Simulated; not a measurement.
# Be3Si: single points about a listed cell, part 2 of 2

Aim: see how energy, forces, stress and gap of Be3Si answer to swapped elements, distortions that keep the symmetry. Nothing is relaxed unless a step says so.

DFT PBEsol, scalar-relativistic, plane waves, PAW. Earlier steps stand in the parts before.

## Step 6: A distortion that keeps the symmetry

Against the listed cell: strain xx, yy, zz, yz, xz, xy = -1.9, -1.9, +1.1, +0.0, +0.0, +0.0 %.

Input file input.yaml:

```yaml
crystal:
  lattice:
    - [-1.6730408564, 1.6730408564, 3.4605478437]
    - [1.6730408564, -1.6730408564, 3.4605478437]
    - [1.6730408564, 1.6730408564, -3.4605478437]
  atoms:
    - { symbol: Be, position: [0.75, 0.25, 0.5] }
    - { symbol: Be, position: [0.25, 0.75, 0.5] }
    - { symbol: Be, position: [0.5, 0.5, 0.0] }
    - { symbol: Si, position: [0.0, 0.0, 0.0] }
basis:
  ecutwfc: 420
kpoints:
  mp_grid: { grid: [18, 18, 18] }
hamiltonian:
  xc: pbesol
scf:
  occupations: { method: gaussian, width: 0.1 }
output:
  forces: true
  stress: true
  eigenvalues: true
  write_density: true
  write_potential: true
  elf: true
  volumetric_format: npy
```

Started as:

```console
$ dft run input.yaml --threads 1 --pin off --max-ram 1331MiB --backend cpu --events-out ev --progress --plain --runs-dir out
```

What it wrote, shortened:

```text
Warning: RAYON_NUM_THREADS=1 ignored (pool sized by the plan → 1); use --threads N
[...]
Pseudopotentials: kind: paw
Pseudopotential: Be, paw, valence charge 2, recommended cutoff 420 eV (normal), Be.paw
Pseudopotential: Si, paw, valence charge 4, recommended cutoff 420 eV (normal), Si.paw
Functional definition: PBEsol
[...]
Crystal: 4 atoms, lattice volume = 38.745 Å³
Basis set: ecut = 420 eV, 767 PW (Γ), exchange–correlation on 60×60×60 points (8 copies of the dense FFT grid, shifted against one another)
Bands: 9, of which v1, the nominal top of the filled ones, is band 5 counted from 1 (4 counted from 0)
Symmetry: 16 space group operations
Space group: I4/mmm (ITA 139), of the structure as read, at distance tolerance 3.4e-5 Å
k-points: 480 of 5832
[...]
SCF iter   1: F=—  HF=-891.568306 eV  |F-HF|=—  |Δ(HF+E_count)|=         —  Δρ=1.87e-3  dr2=1.20e-3  ethr=1.77e-3  ⟨swp⟩=5.1  Hψ=31976  notcnv=0
[...]
SCF iter   6: F=-891.567955 eV  HF=-891.567955 eV  |F-HF|=1.49e-11  |Δ(HF+E_count)|=  5.33e-10  Δρ=2.76e-7  dr2=2.97e-11  ethr=1.95e-11  ⟨swp⟩=4.7  Hψ=21383  notcnv=0
[...]
SCF converged after 6 iterations
Free energy (F): -891.567955 eV
[...]
E sigma→0 (E₀):  -891.565134 eV
Entropy (-TS):   -0.005642 eV (-1.411 meV/atom)
Fermi energy:    9.032864 eV
[...]
--- Forces (eV/Å), atoms counted from 1 ---
  atom   1  Be    -0.00000000    -0.00000000     0.00000000
  atom   2  Be     0.00000000     0.00000000     0.00000000
  atom   3  Be    -0.00000000     0.00000000     0.00000000
  atom   4  Si     0.00000000     0.00000000     0.00000000
[...]
--- Stress (GPa, compression-positive) ---
        3.443953      -0.000000       0.000000
       -0.000000       3.443953       0.000000
        0.000000      -0.000000      -4.206586
  P = ⅓ Tr σ = 0.8938 GPa (8.938 kbar)
--- Band table (eV; the first three rows and the last of 480) ---
  k-point 0: bands = ["-3.8243", "5.2354", "8.4936", "8.4936", "9.2433", "9.2433", "9.4642", "10.2802", "11.4768"]
[...]
```

It took 30 s on 1 thread of an x86-64 CPU, shared host; peak memory 0.47 GiB.

Axes a, b and c in the maps are those of this run's conventional cell (a, b, c = 3.346, 3.346, 6.921 Å).

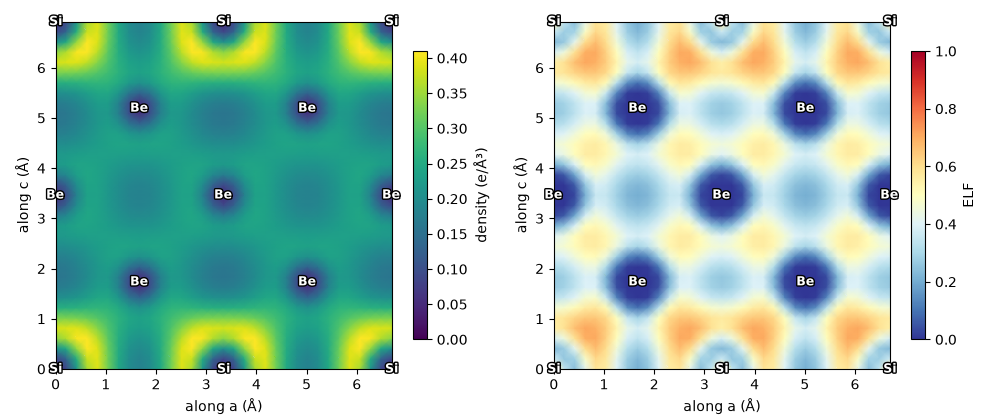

Density (left) and ELF (right) in a lattice plane of the grid's cell (edges 3.35 and 6.92 Å, at 0.000 of the third edge), which holds Be and Si. Only atoms in the plane are labelled. Both are smooth fields of the valence electrons: close to the nuclei they are not physical.

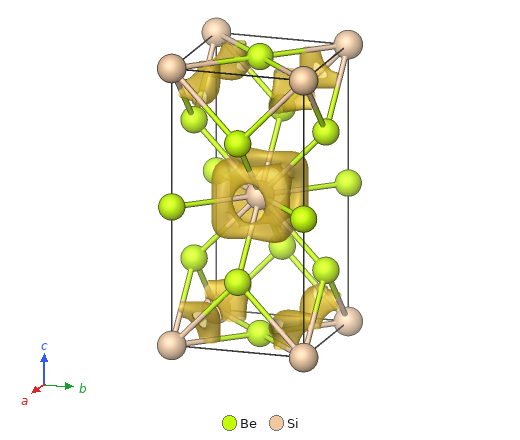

Surface of ELF = 0.69, drawn in one cell.

The highest ELF values outside the cores: 0.75 beside Si, off the lines to its neighbours, 1.0 Å from Si.

## Step 7: A change within the space group

The change: strain xx, yy, zz, yz, xz, xy = +1.0, +1.0, +7.0, +0.0, +0.0, +0.0 %.

input.yaml, as its differences from that of step 6:

```diff
@@ -2,5 +2,5 @@
   lattice:
-    - [-1.6730408564, 1.6730408564, 3.4605478437]
-    - [1.6730408564, -1.6730408564, 3.4605478437]
-    - [1.6730408564, 1.6730408564, -3.4605478437]
+    - [-1.721820044, 1.721820044, 3.6611434375]
+    - [1.721820044, -1.721820044, 3.6611434375]
+    - [1.721820044, 1.721820044, -3.6611434375]
   atoms:
```

Started as:

```console
$ dft run input.yaml --threads 1 --pin off --max-ram 1331MiB --backend cpu --events-out ev --progress --plain --runs-dir out
```

What it wrote, shortened:

```text
Warning: RAYON_NUM_THREADS=1 ignored (pool sized by the plan → 1); use --threads N
[...]
[... 4 set-up lines as earlier in the session ...]
[...]
Crystal: 4 atoms, lattice volume = 43.416 Å³
Basis set: ecut = 420 eV, 845 PW (Γ), exchange–correlation on 60×60×60 points (8 copies of the dense FFT grid, shifted against one another)
Bands: 9, of which v1, the nominal top of the filled ones, is band 5 counted from 1 (4 counted from 0)
[... 1 set-up line as earlier in the session ...]
Space group: I4/mmm (ITA 139), of the structure as read, at distance tolerance 3.5e-5 Å
k-points: 480 of 5832
[...]
SCF iter   1: F=—  HF=-891.368913 eV  |F-HF|=—  |Δ(HF+E_count)|=         —  Δρ=2.15e-3  dr2=2.64e-3  ethr=1.77e-3  ⟨swp⟩=5.1  Hψ=32007  notcnv=0
[...]
SCF iter   6: F=-891.368244 eV  HF=-891.368244 eV  |F-HF|=4.32e-11  |Δ(HF+E_count)|=   1.63e-9  Δρ=4.22e-7  dr2=8.50e-11  ethr=4.82e-11  ⟨swp⟩=5.0  Hψ=21955  notcnv=0
[...]
SCF converged after 6 iterations
Free energy (F): -891.368244 eV
[...]
E sigma→0 (E₀):  -891.365306 eV
Entropy (-TS):   -0.005875 eV (-1.469 meV/atom)
Fermi energy:    7.842735 eV
[...]
--- Forces (eV/Å), atoms counted from 1 ---
  atom   1  Be    -0.00000000    -0.00000000     0.00000000
  atom   2  Be     0.00000000     0.00000000     0.00000000
  atom   3  Be     0.00000000     0.00000000     0.00000000
  atom   4  Si     0.00000000     0.00000000     0.00000000
[...]
--- Stress (GPa, compression-positive) ---
       -6.402403       0.000000       0.000000
        0.000000      -6.402403       0.000000
        0.000000       0.000000     -18.014741
  P = ⅓ Tr σ = -10.2732 GPa (-102.732 kbar)
--- Band table (eV; the first three rows and the last of 480) ---
  k-point 0: bands = ["-4.2429", "4.1084", "7.3758", "7.3758", "7.6005", "8.2524", "8.2524", "9.3994", "10.3890"]
[...]
```

It took 33 s on 1 thread of an x86-64 CPU, shared host; peak memory 0.49 GiB.

The maps below are laid out on this run's own conventional cell (a, b, c = 3.444, 3.444, 7.322 Å).

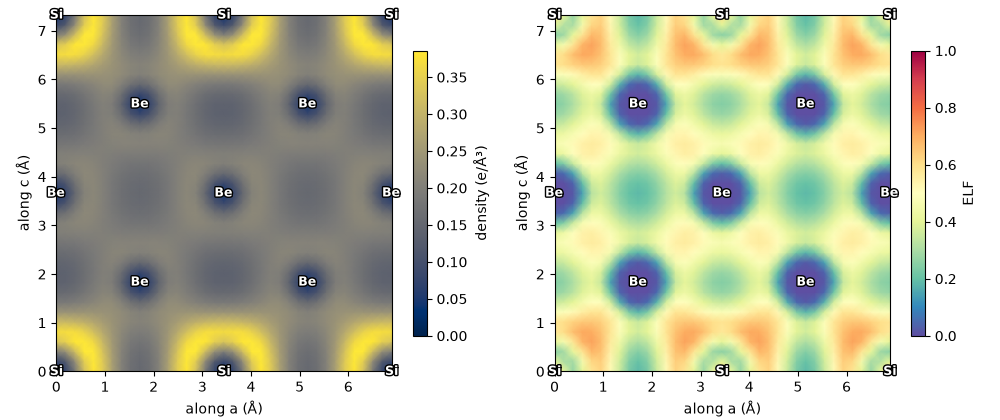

Density (left) and ELF (right) in a lattice plane of the grid's cell (edges 3.44 and 7.32 Å, at 0.000 of the third edge), which holds Be and Si. Only atoms in the plane are labelled. Both are smooth fields of the valence electrons: close to the nuclei they are not physical.

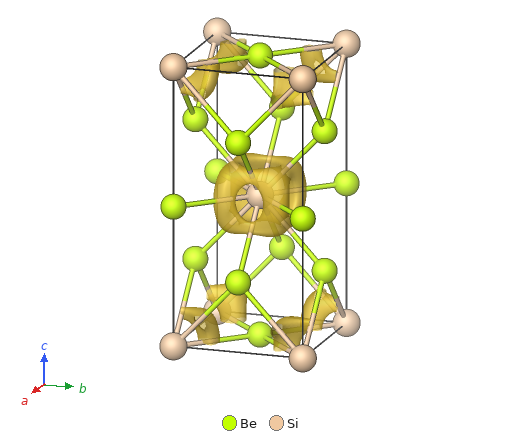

Surface of ELF = 0.70, drawn in one cell.

Outside the cores ELF peaks at 0.76 beside Si, off the lines to its neighbours, 1.0 Å from Si.

## Step 8: One element swapped, cell strained: Si → Sn, first probe

What differs from the listed cell: Sn takes all sites of Si, and lengths are scaled by 1.042 as a first guess of the size; strain xx, yy, zz, yz, xz, xy = +2.4, +2.4, +2.4, +0.0, +0.0, +0.0 %.

Input file input.yaml:

```yaml
crystal:
  lattice:
    - [-1.819396552, 1.819396552, 3.6515950584]
    - [1.819396552, -1.819396552, 3.6515950584]
    - [1.819396552, 1.819396552, -3.6515950584]
  atoms:
    - { symbol: Be, position: [0.75, 0.25, 0.5] }
    - { symbol: Be, position: [0.25, 0.75, 0.5] }
    - { symbol: Be, position: [0.5, 0.5, 0.0] }
    - { symbol: Sn, position: [0.0, 0.0, 0.0] }
basis:
  ecutwfc: 420
kpoints:
  mp_grid: { grid: [8, 8, 8] }
hamiltonian:
  xc: pbesol
scf:
  occupations: { method: gaussian, width: 0.1 }
output:
  forces: true
  stress: true
  eigenvalues: true
```

Started as:

```console
$ dft run input.yaml --threads 1 --pin off --max-ram 1331MiB --backend cpu --events-out ev --progress --plain --runs-dir out
```

What it wrote, shortened:

```text
Warning: RAYON_NUM_THREADS=1 ignored (pool sized by the plan → 1); use --threads N
[...]
[... 2 set-up lines as earlier in the session ...]
Pseudopotential: Sn, paw, valence charge 14, recommended cutoff 420 eV (normal), Sn.paw
[... 1 set-up line as earlier in the session ...]
[...]
Crystal: 4 atoms, lattice volume = 48.350 Å³
Basis set: ecut = 420 eV, 929 PW (Γ), exchange–correlation on 60×60×60 points (8 copies of the dense FFT grid, shifted against one another)
Bands: 14, of which v1, the nominal top of the filled ones, is band 10 counted from 1 (9 counted from 0)
[... 1 set-up line as earlier in the session ...]
Space group: I4/mmm (ITA 139), of the structure as read, at distance tolerance 3.6e-5 Å
k-points: 59 of 512
[...]
SCF iter   1: F=—  HF=-6218.600434 eV  |F-HF|=—  |Δ(HF+E_count)|=         —  Δρ=3.86e-3  dr2=8.61e-3  ethr=1.77e-3  ⟨swp⟩=5.3  Hψ=4708  notcnv=0
[...]
SCF iter   8: F=-6218.595656 eV  HF=-6218.595656 eV  |F-HF|=1.51e-9  |Δ(HF+E_count)|=   6.21e-8  Δρ=1.96e-6  dr2=1.26e-9  ethr=5.00e-10  ⟨swp⟩=5.6  Hψ=2936  notcnv=0
[...]
SCF converged after 8 iterations
Free energy (F): -6218.595656 eV
[...]
E sigma→0 (E₀):  -6218.592229 eV
Entropy (-TS):   -0.006853 eV (-1.713 meV/atom)
Fermi energy:    10.786854 eV
[...]
--- Forces (eV/Å), atoms counted from 1 ---
  atom   1  Be    -0.00000000    -0.00000000     0.00000000
  atom   2  Be    -0.00000000    -0.00000000     0.00000000
  atom   3  Be     0.00000000     0.00000000    -0.00000000
  atom   4  Sn     0.00000000     0.00000000     0.00000000
[...]
--- Stress (GPa, compression-positive) ---
        5.307441       0.000000       0.000000
        0.000000       5.307441      -0.000000
        0.000000      -0.000000       4.740406
  P = ⅓ Tr σ = 5.1184 GPa (51.184 kbar)
--- Band table (eV; the first three rows and the last of 59) ---
  k-point 0: bands = ["-11.0037", "-10.9620", "-10.9450", "-10.9450", "-10.9119", "-1.6442", "7.4023", "10.0859", "10.0859", "10.9818", "10.9818", "11.4593", "12.3523", "12.5907"]
[...]
```

Run time: 5.8 s. Hardware: 1 thread of an x86-64 CPU, shared host; peak memory 0.36 GiB.

## Step 9: Substitution of an element, cell strained: Si → Sn

input.yaml, as its differences from that of step 8:

```diff
@@ -13,3 +13,3 @@
 kpoints:
-  mp_grid: { grid: [8, 8, 8] }
+  mp_grid: { grid: [16, 16, 16] }
 hamiltonian:
@@ -22 +22,2 @@
   eigenvalues: true
+  populations: true
```

Started as:

```console
$ dft run input.yaml --threads 1 --pin off --max-ram 1331MiB --backend cpu --events-out ev --progress --plain --runs-dir out
```

What it wrote, shortened:

```text
Warning: RAYON_NUM_THREADS=1 ignored (pool sized by the plan → 1); use --threads N
[...]
[... 4 set-up lines as earlier in the session ...]
[...]
Crystal: 4 atoms, lattice volume = 48.350 Å³
Basis set: ecut = 420 eV, 929 PW (Γ), exchange–correlation on 60×60×60 points (8 copies of the dense FFT grid, shifted against one another)
Bands: 14, of which v1, the nominal top of the filled ones, is band 10 counted from 1 (9 counted from 0)
[... 2 set-up lines as earlier in the session ...]
k-points: 349 of 4096
[...]
SCF iter   1: F=—  HF=-6218.600602 eV  |F-HF|=—  |Δ(HF+E_count)|=         —  Δρ=3.85e-3  dr2=8.74e-3  ethr=1.77e-3  ⟨swp⟩=5.2  Hψ=27648  notcnv=0
[...]
Free energy (F): -6218.595792 eV
[...]
E sigma→0 (E₀):  -6218.593067 eV
Entropy (-TS):   -0.005451 eV (-1.363 meV/atom)
Fermi energy:    10.692043 eV
[...]
--- Forces (eV/Å), atoms counted from 1 ---
  atom   1  Be     0.00000000     0.00000000     0.00000000
  atom   2  Be     0.00000000    -0.00000000     0.00000000
  atom   3  Be     0.00000000     0.00000000     0.00000000
  atom   4  Sn     0.00000000     0.00000000    -0.00000000
[...]
--- Stress (GPa, compression-positive) ---
        5.579509      -0.000000       0.000000
       -0.000000       5.579509       0.000000
        0.000000      -0.000000       4.478525
  P = ⅓ Tr σ = 5.2125 GPa (52.125 kbar)
--- Band table (eV; the first three rows and the last of 349) ---
  k-point 0: bands = ["-11.0009", "-10.9626", "-10.9449", "-10.9449", "-10.9094", "-1.6438", "7.4022", "10.0876", "10.0876", "10.9804", "10.9804", "11.4588", "12.3553", "12.5877"]
[...]
--- Löwdin populations: 4 sites ---
  site symbol       q [e]
     0     Be      0.8924
     1     Be      0.8924
     2     Be      0.9253
     3     Sn     15.7424
  spilling = 0.077369 (of n_electrons = 20.000000)
```

It took 36 s on 1 thread of an x86-64 CPU, shared host; peak memory 0.5 GiB.

Per atom:

```
atom  Löwdin electrons
 Be1              0.89
 Be2              0.89
 Be3              0.93
 Sn4             15.74
```

The Löwdin counts miss 1.55 of the 20 electrons, which the atomic orbitals do not span, so they are no charges.

## Step 10: Results

This closing draws on all 2 parts.

| step | case | energy (meV/atom) | pressure (GPa) | largest force (eV/Å) | gap on the mesh (eV) |
| --- | --- | --- | --- | --- | --- |
| 3 | one element swapped: Si → C | n/a | -22.1 | 0.00 | 0.00 |
| 5 | substitution of an element, cell strained: Be → Ca | n/a | 6.2 | 0.00 | 0.00 |
| 6 | a distortion that keeps the symmetry | +0.0 | 0.9 | 0.00 | 0.00 |
| 7 | a change within the space group | +50.0 | -10.3 | 0.00 | 0.00 |
| 9 | substitution of an element, cell strained: Si → Sn | n/a | 5.2 | 0.00 | 0.00 |

Energies are counted from step 6, with the smearing taken to zero. Other atoms or functionals have another zero of energy (n/a). A gap of 0.00 means none on the mesh at this level.

What this shows: The distorted cells of the listed formula and level show no gap on the mesh.
